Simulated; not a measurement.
## Run report: V2H, single-point calculation

The run: single-point calculation of V2H (C2/m, 3 atoms in the cell). Method and program: DFT PBE, scalar-relativistic, plane waves, PAW, spin-polarised.

The structure derives from an entry of the Crystallography Open Database. It belongs to a series of runs on one base structure; here: states of the whole zone by energy, transport at constant relaxation time. Figures and captions count atoms from 1; the log counts them from 0 in places.

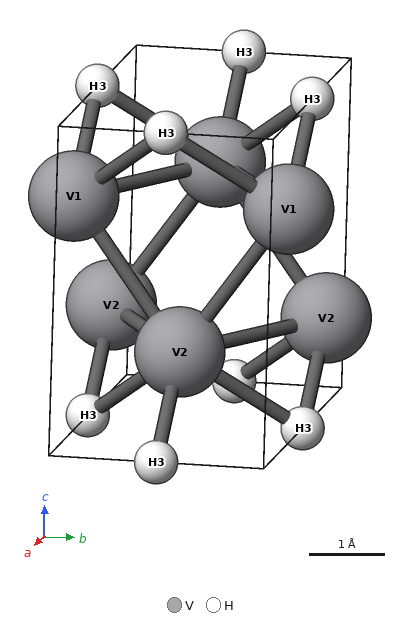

The structure as given in the input (ball-and-stick view of the cell 2 times as large as that of the calculation, set on its symmetry axes, seen slightly off an axis; atoms are numbered from 1 in the order of the input). An atom can appear more than once, as a periodic image.

**Input**
```yaml
crystal:
  lattice:
    - [2.2376347674, -1.4907560954, -0.0319423553]
    - [2.2376347674, 1.4907560954, -0.0319423553]
    - [-0.4925241534, 0.0, 4.4587946826]
  atoms:
    - { symbol: V, position: [0.7696634102, 0.7696634102, 0.7315830146], spin: 0.05 }
    - { symbol: V, position: [0.2303365898, 0.2303365898, 0.2684169854], spin: 0.05 }
    - { symbol: H, position: [0.5, 0.5, 0.0] }
basis:
  ecutwfc: 420
  ecutrho_ratio: 4
kpoints:
  mp_grid: { grid: [14, 14, 8] }
hamiltonian:
  xc: pbe
scf:
  occupations: { method: gaussian, width: 0.05 }
  lower_state_search: "off"
output:
  forces: true
  stress: true
  eigenvalues: true
  populations: true
  states_by_energy: { minimum_broadening: 0.05 }
magnetization:
  spin_polarized: true
checkpoint:
  read: start.run
  write: ck
  compress: false
  write_wavefunctions: false
  write_every: 100000
```

Launched with:
```bash
dft run input.yaml --threads 4 --pin off --max-ram 9216MiB --backend cpu --events-out ev --progress --plain --runs-dir out
```

**The program's output**
```
Engine: dft, aarch64-unknown-linux-gnu
Pseudopotentials: kind: paw
Pseudopotential: V, paw, valence charge 13, recommended cutoff 420 eV (normal), V.paw
Pseudopotential: H, paw, valence charge 1, recommended cutoff 420 eV (normal), H.paw
Functional definition: PBE
  parameter kappa = 0.804
  parameter beta = 0.06672455060314922
  exchange = pbe_x(kappa = kappa, mu = beta*pi^2/3)
  correlation = pbe_c(beta = beta)
Crystal: 3 atoms, lattice volume = 29.700 Å³
Basis set: ecut = 420 eV, 589 PW (Γ), exchange–correlation on 36×36×60 points (8 copies of the dense FFT grid, shifted against one another)
Bands: 18, of which v1, the nominal top of the filled ones, is band 14 counted from 1 (13 counted from 0)
Symmetry: 4 space group operations
Space group: C2/m (ITA 12), of the structure as read, at distance tolerance 3.1e-5 Å
Magnetic group: BNS 12.58 (UNI 65), of the structure as read, at distance tolerance 3.1e-5 Å
k-points: 429 of 1568
Non-local potential: V, projectors of the file, l = 0: 3, l = 1: 2, l = 2: 3, l = 3: 1
Non-local potential: H, projectors of the file, l = 0: 2, l = 1: 1
PAW form: soft (Blöchl's): semilocal exchange-correlation on the pseudo side does not see the compensation charge
PAW one-centre angular grid: V, 590 points (default); XC on 64 Gauss nodes
PAW one-centre angular grid: H, 110 points (default); XC on 64 Gauss nodes
Initial density: read from a saved state, or passed on in memory by an earlier SCF of this step, an earlier step, the calling program or the single point that the run made first
Starting moments: Σ|m| = 0.1 μB on 2 of 3 sites; this step starts from the density that it was given
Initial wavefunctions: pseudopotential atomic-orbital guess
Functional: x = pbe(κ = 0.804, μ = 0.2195149727645171), c = pbe(β = 0.06672455060314922)
iter 1 solved again at ethr=3.79e-10 eV; its pass at ethr=3.10e-3 eV (dr2=1.02e-7 eV) is discarded
SCF iter   1: F=—  HF=-5841.115768 eV  |F-HF|=—  |Δ(HF+E_count)|=         —  Δρ=7.54e-8 (↑7.51e-8 ↓7.54e-8)  dr2=2.26e-12  dr2_m=1.29e-13  M=0.000 μB ∫|m|=0.000 μB  β_m=0.30  ethr=3.79e-10  ⟨swp⟩=3.1  Hψ=103378  notcnv=0
preconditioner: auto → none  [metal: Δε(μ)=0.003 eV  Ē_g=4.147 eV  σ=0.050 eV  W_gap=0.03  n_scr=6 (ndim 8)  ℏωp=22.6 eV  f_vac=0.000  D(μ)=2.10/eV (n_scr^D=22)]
SCF iter   2: F=-5841.115768 eV  HF=-5841.115768 eV  |F-HF|=9.09e-13  |Δ(HF+E_count)|=  1.27e-11  Δρ=5.02e-8 (↑5.02e-8 ↓4.75e-8)  dr2=7.75e-13  dr2_m=9.03e-14  M=0.000 μB ∫|m|=0.000 μB  ethr=1.00e-12  ⟨swp⟩=2.9  Hψ=37970  notcnv=0
WARN: the starting moments were not kept: the SCF closed with an absolute magnetisation of 5.6e-7 μB, where they sum to 0.1 μB in size (2 sites). That is at most 0.1 of that sum. Measured as dr2_m measures the in/out step, that magnetisation stands 7.7e-14 eV from none, at or under the dr2_threshold of 1.0e-7 eV: it is no larger than a step whose dr2_m would equal this threshold. The system may hold no moment; this SCF shows only that its start led to no more than that. This SCF took its magnetisation from a saved state (the deck's checkpoint.read, a session's seed or a resume), or from the single point or search that the run made first, and not from the starting moments. Where the run's atoms have moved since that state, how it is taken is a key of its own (checkpoint.density_extrapolation: follow_atoms, where typed, takes the whole of its magnetisation to them with its atoms, but for some exceptions; the density_extrapolation keyword of a session's seed is the same key). To be rid of a resumed run's state, run its deck in a fresh run directory. To be rid of the state of a single point that the run made first, give starting moments in the input or, where a deck that gives them still makes one, type scf.lower_state_search: off. To try another start, run it without that state.
SCF 1 converged in 2 iterations: F = -5841.115768 eV  dr2 = 7.75e-13
  greatest PAW one-centre occupation: 1.000 electrons in one spin orbital (limit 2), on the V atom at site 1 (counted from 0), in its partial waves of l = 0
NSCF: frozen V_eff on 8 k-points
SCF converged after 2 iterations
Magnetization: 0.0000 μB (13.5000 up, 13.5000 down)
Absolute magnetization: 0.0000 μB (∫|ρ↑−ρ↓|, with the PAW one-centre terms)
Spin contamination: 0.0000 ħ² per cell (⟨S²⟩ above its minimum at these occupations)
Per-site moments (μB) at R_I (Å): [(5.259385689290486e-8, 0.7455727072750478), (5.259385683736582e-8, 0.7455727072750478), (-7.866472885921179e-10, 0.7455727072750478)]
Free energy (F): -5841.115768 eV
Harris-Foulkes:  -5841.115768 eV  (|F-HF|=9.09e-13)
Internal energy: -5841.113139 eV  (E = F + TS)
E sigma→0 (E₀):  -5841.114453 eV
Entropy (-TS):   -0.002628 eV (-0.876 meV/atom)
Fermi energy:    15.562402 eV
--- Per-component energies (eV) ---
  E_band       = -313.930821
  E_kinetic    = 686.394049
  E_local      = -1883.537825  (includes V_loc(G=0)·N_el)
  E_nonlocal   = -90.453470
  E_hartree    = 856.230770
  E_xc         = -270.367324
  E_vxc        = -343.054001  (∫ρ·V_xc dr)
  E_paw        = -2225.733219  (= ΣΔE_a)
  E_vpaw       = -395.740368  (= ΣTr[D̂ρ^β])
  E_aug_tail   = -0.000765  (compensation charges beyond the density's cutoff)
  E_ewald      = -2913.645356
  E_smearing   = -0.002628  (= −TS)
  E_closure    = 0.000000  (closes the sum)
  Σ components = -5841.115768   (vs F -5841.115768, Δ=0.00e0)
--- Forces (eV/Å), atoms counted from 1 ---
  atom   1  V      0.00135760     0.00000000     0.00150365
  atom   2  V     -0.00135760    -0.00000000    -0.00150365
  atom   3  H      0.00000000     0.00000000    -0.00000000
  max |Σ_I F_I| component: 2.17e-19 eV/Å
--- Stress (GPa, compression-positive) ---
       -4.771188      -0.000000      -0.010927
       -0.000000      -4.926919       0.000000
       -0.010927       0.000000      -4.802236
  P = ⅓ Tr σ = -4.8334 GPa (-48.334 kbar)
--- Band table (eV; the first three rows and the last of 858) ---
  k-point 0 ↑: bands = ["-48.3792", "-48.2254", "-22.5426", "-22.0021", "-21.8209", "-21.8160", "-21.8017", "-21.7846", "6.4284", "12.2394", "14.0235", "14.6103", "15.5799", "15.7039", "16.2036", "16.8451", "17.0936", "17.6984"]
  k-point 1 ↑: bands = ["-48.3748", "-48.2298", "-22.5185", "-21.9971", "-21.8359", "-21.8188", "-21.8099", "-21.7898", "6.5246", "12.0587", "14.0122", "14.6457", "15.6188", "15.7088", "16.1953", "16.8715", "17.0637", "17.6449"]
  k-point 2 ↑: bands = ["-48.3630", "-48.2419", "-22.4510", "-21.9837", "-21.9049", "-21.8249", "-21.8068", "-21.8036", "6.7821", "11.5796", "14.0452", "14.7498", "15.6326", "15.7129", "16.2709", "16.8840", "17.0308", "17.5154"]
  k-point 428 ↓: bands = ["-48.2237", "-48.1540", "-22.4523", "-22.3648", "-22.1983", "-22.1662", "-22.0300", "-21.9405", "9.4089", "13.1023", "13.6007", "13.7495", "15.8375", "16.0091", "16.5111", "16.6923", "18.6854", "18.9269"]
--- Löwdin populations: 3 sites ---
  site symbol       q [e]    m [muB]
     0      V     12.7398     0.0000
     1      V     12.7398     0.0000
     2      H      1.2459    -0.0000
  spilling = 0.010170 (of n_electrons = 27.000000)
```

**File populations.tsv**
```
# site	symbol	l	j	q_up	q_dn
# orbitals = lowdin
# n_electrons = 27.000000
# spilling = 0.010170
0	V	0_3S	-	0.992342	0.992342
0	V	0_4S	-	0.358332	0.358332
0	V	1_3P	-	2.995396	2.995396
0	V	2_3D	-	2.023812	2.023812
1	V	0_3S	-	0.992342	0.992342
1	V	0_4S	-	0.358332	0.358332
1	V	1_3P	-	2.995396	2.995396
1	V	2_3D	-	2.023812	2.023812
2	H	0_1S	-	0.622936	0.622936
```

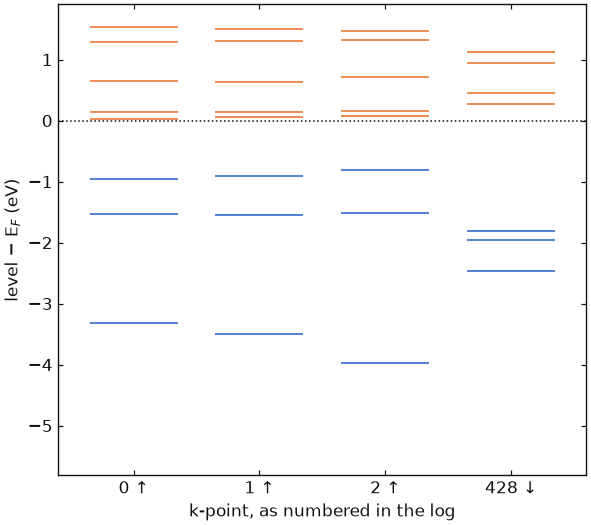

Kohn–Sham levels near the Fermi level (dotted) at the few k-points that the log prints; levels within 0.02 eV of each other stand side by side. The system is metallic on the full mesh.

**Key numbers**

- outcome: converged
- space group (tolerance 0.01 Å): C2/m (12)
- electrons treated: 27
- free energy: −5841.1158 eV
- Fermi energy: 15.562 eV
- gap on the k-point mesh: none (metallic)
- net moment of the cell: 0.00 μB
- integrated absolute moment: 0.00 μB
- pressure: −4.83 GPa
- largest force (length of the vector): 0.002 eV/Å
- hardware: 4 threads of Arm Neoverse V1, 24 GiB of memory available, shared host
- wall time: 3.6 min (CPU time 14 min)
- peak memory: 1 GiB

**Notes**

Warnings of the run: some starting moments were not kept; the state was not tested for a lower one.
